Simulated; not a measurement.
## Levels of theory for the phonons of LaS (Fm-3m)

Which level is worth its cost for the vibrations of LaS (Fm-3m)?

Program: an electronic-structure code. Level of theory: DFT PBEsol, scalar-relativistic, plane waves, PAW, in the first sound run; inputs show where later runs differ. Results are calculated unless marked as measured.

## (1) The starting structure

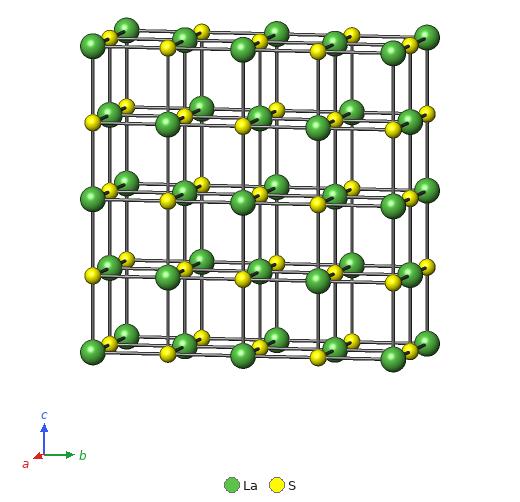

Start, viewed slightly off an axis; lanthanum green, sulfur yellow. 1×2×2 cells are drawn. This picture shows the conventional cell, with its axes. Some periodic images of atoms are drawn too.

As a file:

```cif
data_structure
_symmetry_space_group_name_H-M 'P 1'
_symmetry_Int_Tables_number 1
_cell_length_a 4.1394
_cell_length_b 4.1394
_cell_length_c 4.1394
_cell_angle_alpha 60.000
_cell_angle_beta 60.000
_cell_angle_gamma 60.000
_cell_volume 50.15
loop_
_atom_site_label
_atom_site_type_symbol
_atom_site_fract_x
_atom_site_fract_y
_atom_site_fract_z
_atom_site_occupancy
La1 La 0.00000 0.00000 0.00000 1
S2 S 0.50000 0.50000 0.50000 1
```

## (2) Bringing the structure to rest

Harmonic phonons are second derivatives at a point where the forces vanish, and they are wanted at zero stress, so atoms and cell are relaxed first.

Input file input.yaml:

```yaml
crystal:
  lattice:
    - [0.0, 2.927, 2.927]
    - [2.927, 0.0, 2.927]
    - [2.927, 2.927, 0.0]
  atoms:
    - { symbol: La, position: [0.0, 0.0, 0.0] }
    - { symbol: S, position: [0.5, 0.5, 0.5] }
kpoints:
  mp_grid: { grid: [12, 12, 12] }
hamiltonian:
  xc: pbesol
scf:
  occupations: { method: gaussian, width: 0.1 }
output:
  forces: true
  stress: true
  eigenvalues: true
relax:
  adjacent_minimum: "off"
  f_tol: 0.005
  max_steps: 80
  cell: { stress_tol: 0.05 }
```

Launch:

```sh
> dft run input.yaml --threads 4 --pin off --max-ram 16384MiB --backend cpu --events-out ev --progress --plain --runs-dir out
```

Numbers of over 12 decimals in the logs are rounded to 6 here.

Output:

```text
Engine: dft, aarch64-unknown-linux-gnu
Pseudopotentials: kind: paw
Pseudopotential: La, paw, valence charge 11, recommended cutoff 420 eV (normal), La.paw
Pseudopotential: S, paw, valence charge 6, recommended cutoff 420 eV (normal), S.paw
Functional definition: PBEsol
  exchange = pbesol_x
  correlation = pbesol_c
Crystal: 2 atoms, lattice volume = 50.153 Å³
Basis set: ecut = 420 eV, 941 PW (Γ), exchange–correlation on 60×60×60 points (8 copies of the dense FFT grid, shifted against one another)
Bands: 13, of which v1, the nominal top of the filled ones, is band 9 counted from 1 (8 counted from 0)
Symmetry: 48 space group operations
Space group: Fm-3m (ITA 225), of the structure as read, at distance tolerance 3.7e-5 Å
k-points: 72 of 1728
Non-local potential: La, projectors of the file, l = 0: 3, l = 1: 2, l = 2: 2, l = 3: 3
Non-local potential: S, projectors of the file, l = 0: 2, l = 1: 2, l = 2: 2
PAW form: soft (Blöchl's): semilocal exchange-correlation on the pseudo side does not see the compensation charge
PAW frozen core: La, regenerated for the run's functional, and the local potential with it (the file was generated under x = pbe(κ = 0.804, μ = 0.219515), c = pbe(β = 0.066725))
PAW frozen core: S, regenerated for the run's functional, and the local potential with it (the file was generated under x = pbe(κ = 0.804, μ = 0.219515), c = pbe(β = 0.066725))
PAW one-centre angular grid: La, 590 points (default); XC on 64 Gauss nodes
PAW one-centre angular grid: S, 110 points (default); XC on 64 Gauss nodes
Initial density: superposition of atomic densities (neutral atoms: chi_scale 0, normalization atom), corrected by the library's trained network
Initial wavefunctions: pseudopotential atomic-orbital guess
Functional: x = pbesol(κ = 0.804, μ = 0.123457), c = pbesol(β = 0.046)
SCF iter   1: F=—  HF=-7050.654271 eV  |F-HF|=—  |Δ(HF+E_count)|=         —  Δρ=4.08e-3  dr2=1.42e-2  ethr=1.77e-3  ⟨swp⟩=4.3  Hψ=4695  notcnv=0
preconditioner: auto → Kerker (q_TF=auto, 2.278 Å⁻¹)  [metal: Δε(μ)=0.042 eV  Ē_g=11.666 eV  σ=0.100 eV  W_gap=0.23  n_scr=14 (ndim 8)  ℏωp=20.3 eV  f_vac=0.000  D(μ)=0.96/eV (n_scr^D=8)]
SCF iter   2: F=—  HF=-7050.650233 eV  |F-HF|=—  |Δ(HF+E_count)|=   4.04e-3  Δρ=1.96e-3  dr2=3.17e-3  ethr=8.33e-5  ⟨swp⟩=2.1  Hψ=2078  notcnv=0
SCF iter   3: F=—  HF=-7050.649450 eV  |F-HF|=—  |Δ(HF+E_count)|=   7.84e-4  Δρ=4.43e-4  dr2=1.11e-4  ethr=1.86e-5  ⟨swp⟩=2.0  Hψ=1212  notcnv=0
SCF iter   4: F=—  HF=-7050.649444 eV  |F-HF|=—  |Δ(HF+E_count)|=   6.00e-6  Δρ=1.19e-4  dr2=9.36e-6  ethr=6.54e-7  ⟨swp⟩=2.0  Hψ=1313  notcnv=0
SCF iter   5: F=—  HF=-7050.649441 eV  |F-HF|=—  |Δ(HF+E_count)|=   2.40e-6  Δρ=3.06e-5  dr2=5.49e-7  ethr=5.51e-8  ⟨swp⟩=2.0  Hψ=1356  notcnv=0
SCF iter   6: F=-7050.649441 eV  HF=-7050.649441 eV  |F-HF|=5.37e-9  |Δ(HF+E_count)|=   1.16e-7  Δρ=8.38e-6  dr2=1.86e-8  ethr=5.88e-10  ⟨swp⟩=6.0  Hψ=4413  notcnv=0
SCF 1 converged in 6 iterations: F = -7050.649441 eV  dr2 = 1.86e-8
  greatest PAW one-centre occupation: 0.971 electrons in one spin orbital (limit 2), on the La atom at site 0 (counted from 0), in its partial waves of l = 0
relax step   1: F+E_penalty+E_count = -7050.64944131 eV  Δ(F+E_penalty+E_count) = +0.000e0 eV  max|allowed force component| = 5.144e-30 eV/Å  Δτ_max = 0.0000 Å  P = -2.128 GPa  Ω = 50.153 Å³  (6 SCF iters, dr2 threshold 1.00e-7 eV, accepted)
Crystal: 2 atoms, lattice volume = 47.318 Å³
Initial density: handed on by an earlier stage of this run
Initial wavefunctions: those handed on with the density
iter 1 solved again at ethr=3.20e-6 eV; its pass at ethr=3.10e-3 eV (dr2=5.43e-4 eV) is discarded
SCF iter   1: F=—  HF=-7050.642820 eV  |F-HF|=—  |Δ(HF+E_count)|=         —  Δρ=1.24e-3  dr2=5.47e-4  ethr=3.20e-6  ⟨swp⟩=2.1  Hψ=8841  notcnv=0
preconditioner: auto → Kerker (q_TF=auto, 2.300 Å⁻¹)  [metal: Δε(μ)=0.050 eV  Ē_g=11.826 eV  σ=0.100 eV  W_gap=0.26  n_scr=14 (ndim 8)  ℏωp=20.9 eV  f_vac=0.000  D(μ)=0.88/eV (n_scr^D=0)]
SCF iter   2: F=—  HF=-7050.642674 eV  |F-HF|=—  |Δ(HF+E_count)|=   1.46e-4  Δρ=7.78e-4  dr2=2.42e-4  ethr=3.20e-6  ⟨swp⟩=1.0  Hψ=936  notcnv=0
SCF iter   3: F=—  HF=-7050.642615 eV  |F-HF|=—  |Δ(HF+E_count)|=   5.96e-5  Δρ=1.15e-4  dr2=9.97e-6  ethr=1.42e-6  ⟨swp⟩=1.1  Hψ=941  notcnv=0
SCF iter   4: F=—  HF=-7050.642615 eV  |F-HF|=—  |Δ(HF+E_count)|=   3.57e-7  Δρ=1.55e-5  dr2=1.42e-7  ethr=1.18e-9  ⟨swp⟩=4.6  Hψ=5460  notcnv=0
SCF iter   5: F=-7050.642615 eV  HF=-7050.642615 eV  |F-HF|=5.27e-9  |Δ(HF+E_count)|=   8.92e-8  Δρ=5.84e-6  dr2=1.36e-8  ethr=8.38e-10  ⟨swp⟩=3.1  Hψ=3428  notcnv=0
SCF 2 converged in 5 iterations: F = -7050.642615 eV  dr2 = 1.36e-8
relax step   2: F+E_penalty+E_count = -7050.64261520 eV  Δ(F+E_penalty+E_count) = +6.826e-3 eV  max|allowed force component| = 2.761e-30 eV/Å  Δτ_max = 0.0000 Å  P = +3.190 GPa  Ω = 47.318 Å³  energy of the carried Pulay correction = +7.044e-5 eV  (5 SCF iters, dr2 threshold 2.00e-7 eV, rejected (line search))
Crystal: 2 atoms, lattice volume = 48.979 Å³
iter 1 solved again at ethr=1.27e-6 eV; its pass at ethr=3.10e-3 eV (dr2=2.16e-4 eV) is discarded
SCF iter   1: F=—  HF=-7050.657974 eV  |F-HF|=—  |Δ(HF+E_count)|=         —  Δρ=7.45e-4  dr2=2.07e-4  ethr=1.27e-6  ⟨swp⟩=2.1  Hψ=8853  notcnv=0
preconditioner: auto → Kerker (q_TF=auto, 2.287 Å⁻¹)  [metal: Δε(μ)=0.044 eV  Ē_g=11.740 eV  σ=0.100 eV  W_gap=0.23  n_scr=14 (ndim 8)  ℏωp=20.5 eV  f_vac=0.000  D(μ)=0.93/eV (n_scr^D=0)]
SCF iter   2: F=—  HF=-7050.657922 eV  |F-HF|=—  |Δ(HF+E_count)|=   5.18e-5  Δρ=4.65e-4  dr2=9.11e-5  ethr=1.22e-6  ⟨swp⟩=1.0  Hψ=936  notcnv=0
SCF iter   3: F=—  HF=-7050.657902 eV  |F-HF|=—  |Δ(HF+E_count)|=   2.08e-5  Δρ=7.18e-5  dr2=4.13e-6  ethr=5.36e-7  ⟨swp⟩=1.1  Hψ=943  notcnv=0
SCF iter   4: F=—  HF=-7050.657902 eV  |F-HF|=—  |Δ(HF+E_count)|=   1.50e-8  Δρ=1.07e-5  dr2=5.69e-8  ethr=2.43e-8  ⟨swp⟩=2.5  Hψ=1487  notcnv=0
SCF iter   5: F=—  HF=-7050.657902 eV  |F-HF|=—  |Δ(HF+E_count)|=   9.61e-8  Δρ=3.36e-6  dr2=5.76e-9  ethr=3.34e-10  ⟨swp⟩=2.1  Hψ=1388  notcnv=0
SCF iter   6: F=—  HF=-7050.657902 eV  |F-HF|=—  |Δ(HF+E_count)|=   1.82e-9  Δρ=9.93e-7  dr2=3.80e-10  ethr=3.39e-11  ⟨swp⟩=2.8  Hψ=1470  notcnv=0
SCF iter   7: F=—  HF=-7050.657902 eV  |F-HF|=—  |Δ(HF+E_count)|=  7.73e-11  Δρ=2.57e-7  dr2=4.43e-11  ethr=2.23e-12  ⟨swp⟩=2.9  Hψ=1558  notcnv=0
SCF iter   8: F=-7050.657902 eV  HF=-7050.657902 eV  |F-HF|=2.73e-12  |Δ(HF+E_count)|=  7.28e-12  Δρ=4.17e-8  dr2=8.99e-13  ethr=1.00e-12  ⟨swp⟩=5.1  Hψ=3766  notcnv=0
SCF 3 converged in 8 iterations: F = -7050.657902 eV  dr2 = 8.99e-13
relax step   3: F+E_penalty+E_count = -7050.65790172 eV  Δ(F+E_penalty+E_count) = -8.460e-3 eV  max|allowed force component| = 2.367e-30 eV/Å  Δτ_max = 0.0000 Å  P = -0.129 GPa  Ω = 48.979 Å³  energy of the carried Pulay correction = +2.869e-5 eV  (8 SCF iters, accepted)
[...]
relax step   4: F+E_penalty+E_count = -7050.65793189 eV  Δ(F+E_penalty+E_count) = -3.018e-5 eV  max|allowed force component| = 3.780e-30 eV/Å  Δτ_max = 0.0000 Å  P = -0.003 GPa  Ω = 48.910 Å³  energy of the carried Pulay correction = +3.040e-5 eV  (3 SCF iters, dr2 threshold 4.16e-8 eV, accepted)
Initial wavefunctions: pseudopotential atomic-orbital guess (no wavefunctions were taken with the density)
iter 1 solved again at ethr=1.13e-7 eV; its pass at ethr=3.10e-3 eV (dr2=1.93e-5 eV) is discarded
SCF iter   1: F=—  HF=-7050.657903 eV  |F-HF|=—  |Δ(HF+E_count)|=         —  Δρ=6.90e-6  dr2=9.21e-9  ethr=1.13e-7  ⟨swp⟩=3.0  Hψ=8009  notcnv=0
preconditioner: auto → Kerker (q_TF=auto, 2.288 Å⁻¹)  [metal: Δε(μ)=0.044 eV  Ē_g=11.746 eV  σ=0.100 eV  W_gap=0.24  n_scr=14 (ndim 8)  ℏωp=20.6 eV  f_vac=0.000  D(μ)=0.92/eV (n_scr^D=0)]
SCF iter   2: F=—  HF=-7050.657904 eV  |F-HF|=—  |Δ(HF+E_count)|=   7.98e-7  Δρ=3.91e-6  dr2=4.39e-9  ethr=5.42e-11  ⟨swp⟩=2.0  Hψ=1343  notcnv=0
SCF iter   3: F=—  HF=-7050.657904 eV  |F-HF|=—  |Δ(HF+E_count)|=   1.54e-9  Δρ=6.75e-7  dr2=2.44e-10  ethr=2.58e-11  ⟨swp⟩=2.5  Hψ=1554  notcnv=0
SCF iter   4: F=—  HF=-7050.657904 eV  |F-HF|=—  |Δ(HF+E_count)|=  3.82e-11  Δρ=2.31e-7  dr2=3.37e-11  ethr=1.44e-12  ⟨swp⟩=2.0  Hψ=1153  notcnv=0
SCF iter   5: F=-7050.657904 eV  HF=-7050.657904 eV  |F-HF|=1.82e-12  |Δ(HF+E_count)|=  9.09e-13  Δρ=4.27e-8  dr2=6.57e-13  ethr=1.00e-12  ⟨swp⟩=5.0  Hψ=3693  notcnv=0
SCF 5 converged in 5 iterations: F = -7050.657904 eV  dr2 = 6.57e-13
relax step   5: F+E_penalty+E_count = -7050.65790352 eV  Δ(F+E_penalty+E_count) = +2.837e-5 eV  max|allowed force component| = 2.367e-30 eV/Å  Δτ_max = 0.0000 Å  P = -0.003 GPa  Ω = 48.910 Å³  stress off target by 3.04e-3 GPa  SCF on the basis re-selected at this cell (its energy is not comparable with the rows above)  (5 SCF iters)
basis re-selected at this cell: Δ(F+E_penalty+E_count) = +2.837e-5 eV, ΔP = -0.000 GPa vs the last step (what re-selecting the basis moved, of the pressure what is left beyond the Pulay correction that the steps carried, after the strain that the cell walked since its last selection, with what the two solves' SCF thresholds leave and, on support functions, any second-order correction that the steps lacked; it is no m [...]
SCF converged after 5 iterations
Free energy (F): -7050.657904 eV
Harris-Foulkes:  -7050.657904 eV  (|F-HF|=1.82e-12)
Internal energy: -7050.653280 eV  (E = F + TS)
E sigma→0 (E₀):  -7050.655592 eV
Entropy (-TS):   -0.004623 eV (-2.312 meV/atom)
Fermi energy:    11.892776 eV
--- Per-component energies (eV) ---
  E_band       = -16.746239
  E_kinetic    = 301.654850
  E_local      = -378.822496  (includes V_loc(G=0)·N_el)
  E_nonlocal   = 126.443106
  E_hartree    = 120.904183
  E_xc         = -236.135449
  E_vxc        = -236.861734  (∫ρ·V_xc dr)
  E_paw        = -5913.780237  (= ΣΔE_a)
  E_vpaw       = -70.968324  (= ΣTr[D̂ρ^β])
  E_aug_tail   = 0.000002  (compensation charges beyond the density's cutoff)
  E_ewald      = -1071.148698
  E_core_change = 0.231459  (= ΣΔE_core)
  E_smearing   = -0.004623  (= −TS)
  E_closure    = 0.000000  (closes the sum)
  Σ components = -7050.657904   (vs F -7050.657904, Δ=0.00e0)
--- Forces (eV/Å), atoms counted from 1 ---
  atom   1  La    -0.00000000     0.00000000    -0.00000000
  atom   2  S      0.00000000     0.00000000    -0.00000000
  max |Σ_I F_I| component: 4.01e-30 eV/Å
--- Stress (GPa, compression-positive) ---
       -0.003042      -0.000000      -0.000000
        0.000000      -0.003042       0.000000
       -0.000000       0.000000      -0.003042
  P = ⅓ Tr σ = -0.0030 GPa (-0.030 kbar)
--- Band table (eV; the first three rows and the last of 72) ---
  k-point 0: bands = [... 5 lower, 8.6864, 8.6864, 8.6864, 12.0815, 12.0815, 12.0815, 13.0894, 13.0894]
  k-point 1: bands = [... 5 lower, 8.4316, 8.5299, 8.5299, 12.0397, 12.1858, 12.1858, 13.2633, 13.2633]
  k-point 2: bands = [... 5 lower, 7.8420, 8.1653, 8.1653, 12.0239, 12.4707, 12.4707, 13.5673, 13.5673]
  k-point 71: bands = [... 5 lower, 7.1642, 8.2214, 8.2214, 12.3735, 12.3735, 13.7452, 13.7452, 13.8070]
--- Relaxed structure (4 steps of the walk, 3 accepted, 1 SCFs on fresh bases) ---
  F+E_penalty+E_count = -7050.65790352 eV   max|allowed force component| = 2.367e-30 eV/Å   (the final SCF, on the basis selected at the relaxed cell)
  cell:  # Å, volume = 48.9099 Å³
    - [0, 2.902612, 2.902612]
    - [2.902612, 0, 2.902612]
    - [2.902612, 2.902612, 0]
  atoms:
    - { symbol: La, position: [0, 0, 0] }
    - { symbol: S, position: [0.5, 0.5, 0.5] }
```

Wall time 3.9 s (4 threads of Arm Neoverse V2, shared host); peak memory 0.39 GiB; 13 s of CPU time.

This run has no spin polarisation although its electron count is odd.

Step by step:

```tsv
step	energy less that of the first step (eV)	largest force component (eV/Å)	pressure (GPa)	volume (Å³)
1	0.0000	0.0000	-2.13	50.15
2	0.0068	0.0000	3.19	47.32
3	-0.0085	0.0000	-0.13	48.98
4	-0.0085	0.0000	0.00	48.91
5*	-0.0085	0.0000	0.00	48.91
```

Relaxation steps marked * repeat the geometry before them on a plane-wave basis chosen anew for their cell, so energy and pressure can jump there. Relaxation step 2 was tried and not accepted.

The run keeps the 48 symmetry operations that it works with, so distortions that break them were not tested.

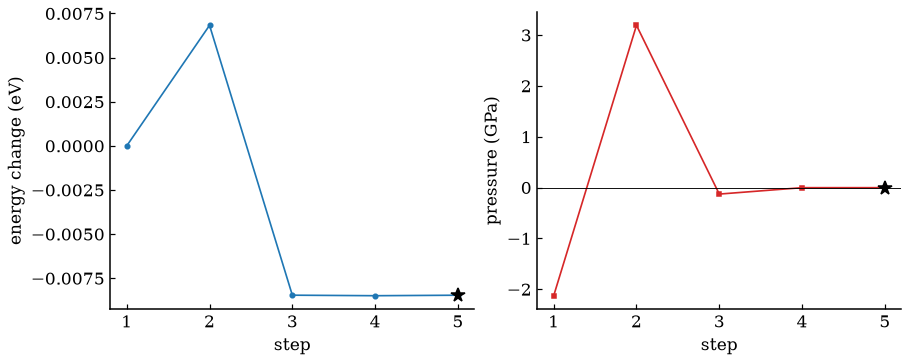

Energy and pressure along the relaxation. Stars mark steps on a basis chosen anew.

```tsv
conventional cell, symmetrised	before	after	change
a (Å)	5.854	5.805	-0.8 %
b (Å)	5.854	5.805	-0.8 %
c (Å)	5.854	5.805	-0.8 %
volume (Å³/atom)	25.08	24.45	-2.5 %
```

Final coordinates:

```xyz
2
Lattice="0.0000 2.9026 2.9026 2.9026 0.0000 2.9026 2.9026 2.9026 0.0000" Properties=species:S:1:pos:R:3 pbc="T T T"
La    0.0000    0.0000    0.0000
S     2.9026    2.9026    2.9026
```

This step gave:

```
pressure          : -0.003042 GPa
volume per atom   : 24.45 Å³
gap on the k-mesh : 0 eV
```

In this step the volume went from 25.08 to 24.45 Å³/atom.

## (3) Tight relaxation

Phonons need a cell at rest on their own settings, so the relaxation is repeated with tight tolerances on forces and stress on the k mesh and occupations of the first response run.

input.yaml, the sections that differ from step 2:

```yaml
crystal:
  lattice:
    - [0.0, 2.9026115335, 2.9026115335]
    - [2.9026115335, 0.0, 2.9026115335]
    - [2.9026115335, 2.9026115335, 0.0]
  atoms:
    - { symbol: La, position: [0.0, 0.0, 0.0] }
    - { symbol: S, position: [0.5, 0.5, 0.5] }
scf:
  occupations: { method: methfessel_paxton, width: 0.2 }
relax:
  adjacent_minimum: "off"
  f_tol: 0.001
  max_steps: 60
  cell: { stress_tol: 0.01 }
# kpoints, hamiltonian, output: as in step 2
```

Output:

```text
[...]
Crystal: 2 atoms, lattice volume = 48.910 Å³
Basis set: ecut = 420 eV, 941 PW (Γ), exchange–correlation on 60×60×60 points (8 copies of the dense FFT grid, shifted against one another)
Bands: 13, of which v1, the nominal top of the filled ones, is band 9 counted from 1 (8 counted from 0)
Symmetry: 48 space group operations
[...]
k-points: 72 of 1728
[...]
k-point 71: bands = [... 5 lower, 7.1659, 8.2236, 8.2236, 12.3753, 12.3753, 13.7465, 13.7465, 13.8082]
--- Relaxed structure (3 steps of the walk, 2 accepted, 1 SCFs on fresh bases) ---
[...]
cell:  # Å, volume = 48.9019 Å³
    - [0, 2.902454, 2.902454]
    - [2.902454, 0.0, 2.902454]
    - [2.902454, 2.902454, 0]
  atoms:
    - { symbol: La, position: [0, 0, 0] }
    - { symbol: S, position: [0.5, 0.5, 0.5] }
[key lines of the parts left out:]
SCF converged after 4 iterations
Free energy (F): -7050.655123 eV
Fermi energy:    11.891551 eV
P = ⅓ Tr σ = -0.0000 GPa (-0.000 kbar)
```

Elapsed: 2.9 s, on 4 threads; peak memory 0.39 GiB.

Little changed from the start: no atom moved by 0.005 Å and no cell edge by 0.1 %.

This step gave:

* pressure: -7.66e-7 GPa

The forces vanish by symmetry and the pressure is 0.000 GPa, within the tolerances set. The cell now holds 24.45 Å³/atom.

## (4) Phonons at this level, cutoff 420 eV, level PBEsol, PAW

Phonons at the base level, against which the other rungs are read.

input.yaml, the sections that differ from step 3:

```yaml
crystal:
  lattice:
    - [0.0, 2.9024535628, 2.9024535628]
    - [2.9024535628, 0.0, 2.9024535628]
    - [2.9024535628, 2.9024535628, 0.0]
  atoms:
    - { symbol: La, position: [0.0, 0.0, 0.0] }
    - { symbol: S, position: [0.5, 0.5, 0.5] }
output:
  eigenvalues: true
phonons:
  method: dfpt
# kpoints, hamiltonian, scf: as in step 3
# relax: removed
```

Output:

```text
[...]
Crystal: 2 atoms, lattice volume = 48.902 Å³
Basis set: ecut = 420 eV, 941 PW (Γ), exchange–correlation on 60×60×60 points (8 copies of the dense FFT grid, shifted against one another)
Bands: 13, of which v1, the nominal top of the filled ones, is band 9 counted from 1 (8 counted from 0)
Symmetry: 48 space group operations
k-points: 163 of 1728 (irreducible under 8 space group operations, time reversal used)
[...]
SCF iter   1: F=—  HF=-7050.659733 eV  |F-HF|=—  |Δ(HF+E_count)|=         —  Δρ=4.07e-3  dr2=1.35e-2  ethr=1.77e-3  ⟨swp⟩=4.4  Hψ=10618  notcnv=0
[...]
SCF iter   5: F=—  HF=-7050.655123 eV  |F-HF|=—  |Δ(HF+E_count)|=   1.07e-7  S|Δr|=    0.00e0  Δρ=2.95e-5  dr2=4.98e-7  ethr=5.27e-8  ⟨swp⟩=9.0  Hψ=24556  notcnv=0
automatic band count: the SCF goes on with 17 bands, as 13 were too few: they end inside the smearing window of the response
SCF iter   6: F=—  HF=-7050.655123 eV  |F-HF|=—  |Δ(HF+E_count)|=   1.90e-7  S|Δr|=    0.00e0  Δρ=7.81e-6  dr2=1.57e-8  ethr=2.93e-9  ⟨swp⟩=2.5  Hψ=4966  notcnv=0
[...]
SCF iter   8: F=-7050.655123 eV  HF=-7050.655123 eV  |F-HF|=4.55e-12  |Δ(HF+E_count)|=  2.96e-10  S|Δr|=    0.00e0  Δρ=1.88e-7  dr2=5.95e-12  ethr=1.00e-12  ⟨swp⟩=6.3  Hψ=13230  notcnv=0
SCF 1 converged in 8 iterations: F = -7050.655123 eV  dr2 = 5.95e-12
[...]
DFPT response loops at Γ: preconditioner auto → Kerker (q_TF=auto, 2.288 Å⁻¹) (partly filled bands, converged f_vac=0.000); β = 1.00, the filter's whole step (`scf.mixing.beta` (0.50) is not read by the response loops under this deck's `scf.mixing.preconditioner`; to damp them name `kerker` or `kerker_dos`, under which they read `scf.mixing.beta`, and type it under 1.00, their step now; both keys bind the ground state too); Broyden in place of MSR1
SCF converged after 8 iterations
[...]
Free energy (F): -7050.655123 eV
[...]
Internal energy: -7050.655710 eV  (E = F + TS)
E sigma→0 (E₀):  -7050.655270 eV
Entropy (-TS):   0.000587 eV (0.294 meV/atom)
Fermi energy:    11.891551 eV
[...]
--- Band table (eV; the first three rows and the last of 163) ---
  k-point 0: bands = [... 5 lower, 8.6884, 8.6884, 8.6884, 12.0834, 12.0834, 12.0834, 13.0914, 13.0914, ... 4 higher]
  k-point 1: bands = [... 5 lower, 8.4336, 8.5319, 8.5319, 12.0416, 12.1876, 12.1876, 13.2652, 13.2652, ... 4 higher]
  k-point 2: bands = [... 5 lower, 7.8439, 8.1671, 8.1671, 12.0257, 12.4725, 12.4725, 13.5689, 13.5689, ... 4 higher]
  k-point 162: bands = [... 5 lower, 7.1659, 8.2236, 8.2236, 12.3753, 12.3753, 13.7465, 13.7465, 13.8082, ... 4 higher]
--- Phonons (Γ-DFPT): 2 representative perturbations + reference, on 163 of 1728 k-points (Σ response iterations 6) ---
  k mesh reduced under 8 symmetry operations, with k and −k counted as one. Each operation leaves every solved perturbation unchanged. A smaller set is not used because it would not reduce the number of displacements times k-points to solve
  ASR residual: 1.492e-4 → 0.000e0 eV/Å²; symmetrization residual: 3.670e-7 eV/Å²
  ASR residual per site (eV/Å²): 1.49e-4 2.52e-6
  Γ frequencies (cm⁻¹): 0.00 0.00 0.00 268.26 268.26 268.26
  non-analytic LO–TO correction: not included (Born effective charges unavailable; polar crystals: no LO–TO splitting at Γ)
```

The job ended after 8.5 s (4 threads; peak memory 0.69 GiB).

Numbers from this step:

| Item | Value |
| --- | --- |
| sum-rule residual before enforcement | 1.49e-4 eV/Å² |
| point group | m-3m |
| highest optical mode at the zone centre (no LO-TO term) | 268.3 cm⁻¹ |
| lowest optical zone-centre mode | 268.3 cm⁻¹ |

Patterns of degenerate modes are one choice out of their space. The modes at Γ (shares of kinetic energy by element, %):

```tsv
mode	frequency (cm⁻¹)	symmetry	La %	S %
1	0.0	acoustic	81	19
2	0.0	acoustic	81	19
3	0.0	acoustic	81	19
4	268.3	T1u	19	81
5	268.3	T1u	19	81
6	268.3	T1u	19	81
```

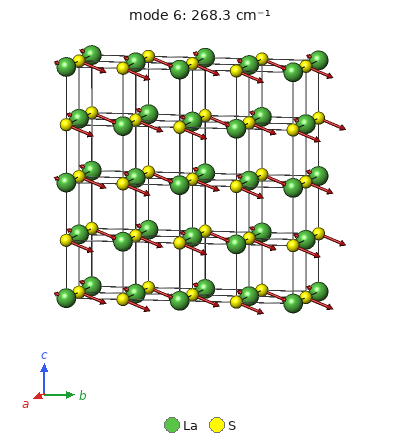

Displacement patterns of mode 6 at Γ; arrows are exaggerated. 1×2×2 conventional cells are drawn. Some periodic images of atoms are drawn too.

Acoustic zeros apart, the lowest mode solved is real, 268 cm⁻¹.

(Part 1 of 2 ends here.)

[Logs are printed without paths, hosts, clocks, repeated set-up lines and the standing remarks that a program may print on its own settings, such as how far it seeks lower states.]

[Hosts, paths, dates, database ids (printed as entryN), source tags and the programs' standing remarks are cut or masked in the printed files.]
